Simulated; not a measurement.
# Cr2C: symmetry broken, then relaxed

This session takes Cr2C and sets out to relax the cell and disturb the structure and relax it again.

Method: DFT PBE, scalar-relativistic, plane waves, PAW.

## 1. The starting structure

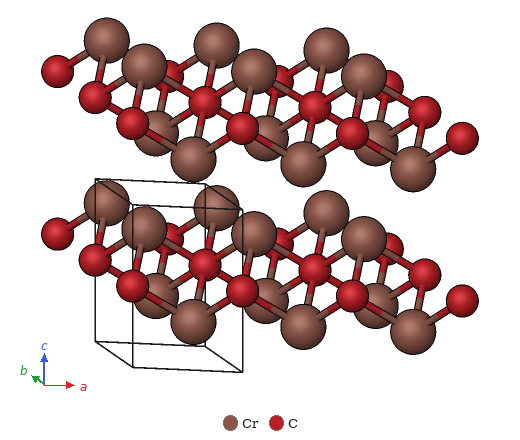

Start, viewed slightly off an axis; chromium brown, carbon red. 3×2×2 cells are drawn. Atoms on the faces are drawn again on the opposite ones.

Structure file:

```
CELL_PARAMETERS angstrom
2.81554 0.00000 0.00000
-1.40777 2.43833 0.00000
0.00000 0.00000 4.23092
ATOMIC_POSITIONS crystal
Cr 0.66667 0.33333 0.24671
Cr 0.33333 0.66667 0.75329
C 0.00000 0.00000 0.50000
```

Source of the structure: the Materials Project (structure only).

## 2. Quick check of gap, pressure and forces

input.yaml

```yaml
crystal:
  lattice:
    - [2.815536182, 0.0, 0.0]
    - [-1.407768091, 2.4383258589, 0.0]
    - [0.0, 0.0, 4.23091597]
  atoms:
    - { symbol: Cr, position: [0.66666667, 0.33333333, 0.2467073], spin: 3.0 }
    - { symbol: Cr, position: [0.33333333, 0.66666667, 0.7532927], spin: 3.0 }
    - { symbol: C, position: [0.0, 0.0, 0.5] }
basis:
  ecutwfc: 420
kpoints:
  mp_grid: { grid: [6, 6, 4] }
hamiltonian:
  xc: pbe
scf:
  occupations: { method: gaussian, width: 0.1 }
  lower_state_search: "off"
output:
  forces: true
  stress: true
  eigenvalues: true
  populations: true
magnetization:
  spin_polarized: true
```

Command:

```bash
$ dft run input.yaml --threads 1 --pin off --max-ram 2560MiB --backend cpu --events-out ev --progress --plain --runs-dir out
```

Standard output, cut to the lines that bear on the results:

```text
Warning: RAYON_NUM_THREADS=1 ignored (pool sized by the plan → 1); use --threads N
[...]
Pseudopotentials: kind: paw
Pseudopotential: Cr, paw, valence charge 14, recommended cutoff 420 eV (normal), Cr.paw
Pseudopotential: C, paw, valence charge 4, recommended cutoff 420 eV (normal), C.paw
Functional definition: PBE
[...]
Crystal: 3 atoms, lattice volume = 29.046 Å³
Basis set: ecut = 420 eV, 579 PW (Γ), exchange–correlation on 40×40×60 points (8 copies of the dense FFT grid, shifted against one another)
Bands: 23, of which v1, the nominal top of the filled ones, is band 16 counted from 1 (15 counted from 0)
Symmetry: 12 space group operations
Space group: P-3m1 (ITA 164), of the structure as read, at distance tolerance 3.1e-5 Å
Magnetic group: BNS 164.85 (UNI 1315), of the structure as read, at distance tolerance 3.1e-5 Å
k-points: 24 of 144
[...]
WARN: the starting moments were not kept: the SCF closed with an absolute magnetisation of 3.4e-6 μB, where they sum to 6 μB in size (2 sites). That is at most 0.1 of that sum. Measured as dr2_m measures the in/out step, that magnetisation stands 2.3e-12 eV from none, at or under the [...]
Free energy (F): -7006.622721 eV
[...]
E sigma→0 (E₀):  -7006.618033 eV
Entropy (-TS):   -0.009376 eV (-3.125 meV/atom)
Fermi energy:    18.168699 eV
[...]
--- Forces (eV/Å), atoms counted from 1 ---
  atom   1  Cr     0.00000000    -0.00000000     0.14709136
  atom   2  Cr     0.00000000     0.00000000    -0.14709136
  atom   3  C      0.00000000     0.00000000     0.00000000
[...]
--- Stress (GPa, compression-positive) ---
        3.257228       0.000000      -0.000000
        0.000000       3.257228       0.000000
       -0.000000       0.000000       4.437935
  P = ⅓ Tr σ = 3.6508 GPa (36.508 kbar)
--- Band table (eV; the first three rows and the last of 48) ---
[... band rows left out ...]
[...]
--- Löwdin populations: 3 sites ---
  site symbol       q [e]    m [muB]
     0     Cr     13.6168    -0.0000
     1     Cr     13.6168    -0.0000
     2      C      4.6187     0.0000
  spilling = 0.004615 (of n_electrons = 32.000000)
```

It took 4.8 s on 1 thread of Arm Neoverse V1, shared host; peak memory 0.28 GiB.

Per atom:

```
atom  Löwdin electrons
 Cr1             13.62
 Cr2             13.62
  C3              4.62
```

The probe gives pressure 3.7 GPa, largest force 0.15 eV/Å, gap on this mesh none (metal). The gap decides the next run's mesh: 18×18×10 points.

(Continued in part 2 of 4.)
